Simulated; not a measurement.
# How fast a defect catches an electron: H_i in Na₂WO₄

An H interstitial, placed at a bond centre next to O (H_i) in Na₂WO₄ (Fd3̄m), in a supercell of 56 atoms. It takes up an electron and goes from charge +1 to 0, without light: the energy goes into the lattice (PBEsol curves).

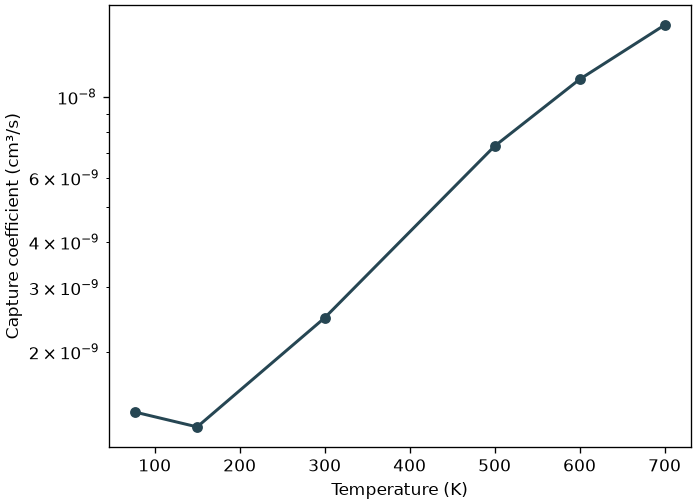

At 300 K the coefficient is 2.5 × 10⁻⁹ cm³/s. With 1 × 10¹⁵ such defects per cm³ a free electron would last about 4.0 × 10⁻⁷ s if nothing else caught it; capture with light isn't counted. From 77 to 700 K it changes by a factor of 12, upwards, as is usual for capture by vibrations. The rate allows for one effective coordinate of the defect and for a long-range polar vibration of the host, which can carry much of it. In PBEsol each capture sets 1.24 eV free, which goes into vibrations; as the gap is too small there, the true figure may well be larger. Such rates depend exponentially on the curves, so errors of a power of ten or more are common, and a semilocal functional misplaces the level.

Unless a measurement is named, the values are calculated.

Measured cost of this study's runs, whether or not they are used above, all on 4 threads of Arm Neoverse V2, shared host:

| run | level | formula | atoms | charge | k-mesh | cutoff | runs | wall time |
| --- | --- | --- | --- | --- | --- | --- | --- | --- |
| relaxation of atoms | PBEsol, spin-polarised | Na16HW8O32 | 57 | 0 | 1×1×1 | 420 eV | 1 | 2.4 min |
| relaxation of atoms | PBEsol | Na16HW8O32 | 57 | +1 | 1×1×1 | 420 eV | 1 | 59 s |
| relaxation of atoms | PBEsol | Na2WO4 | 56 | 0 | 1×1×1 | 420 eV | 1 | 9.8 s |
| SCF and fields at the nuclei, from a saved state | PBEsol, spin-polarised | Na16HW8O32 | 57 | 0 | 1×1×1 | 420 eV | 1 | 13 s |
| SCF, from a saved state | PBEsol | Na16HW8O32 | 57 | +1 | 1×1×1 | 420 eV | 9 | 2.6 to 6.5 s each |
| SCF, from a saved state | PBEsol, spin-polarised | Na16HW8O32 | 57 | 0 | 1×1×1 | 420 eV | 9 | 5.1 to 17 s each |
| SCF | PBEsol | Na2WO4 | 56 | 0 | 1×1×1 | 420 eV | 1 | 6.8 s |
| SCF and bands | PBEsol | Na2WO4 | 14 | 0 | 5×5×5 | 420 eV | 2 | 3.7 to 4.8 s each |
| phonons of some atoms, from a saved state | PBEsol, spin-polarised | Na16HW8O32 | 57 | 0 | 1×1×1 | 420 eV | 1 | 3.5 min |
| phonons of some atoms, from a saved state | PBEsol | Na16HW8O32 | 57 | +1 | 1×1×1 | 420 eV | 1 | 2.5 min |
| SCF | PBEsol, spin-polarised | Na16HW8O32 | 57 | 0 | 1×1×1 | 820 eV | 1 | 48 s |
| SCF, from a saved state | PBEsol, spin-polarised | Na16HW8O32 | 57 | 0 | 1×1×1 | 820 eV | 4 | 35 to 38 s each |
| SCF and states at listed k-points, from a saved state | PBEsol | Na2WO4 | 14 | 0 | 5×5×5 | 420 eV | 1 | 2.3 s |
| capture-carriers (post-processing) | PBEsol | Na16HW8O32 | 57 | 0 | – | – | 1 | 0.53 s |

Each time is that of one step. Some steps read the files of earlier runs, which need not all be listed here.
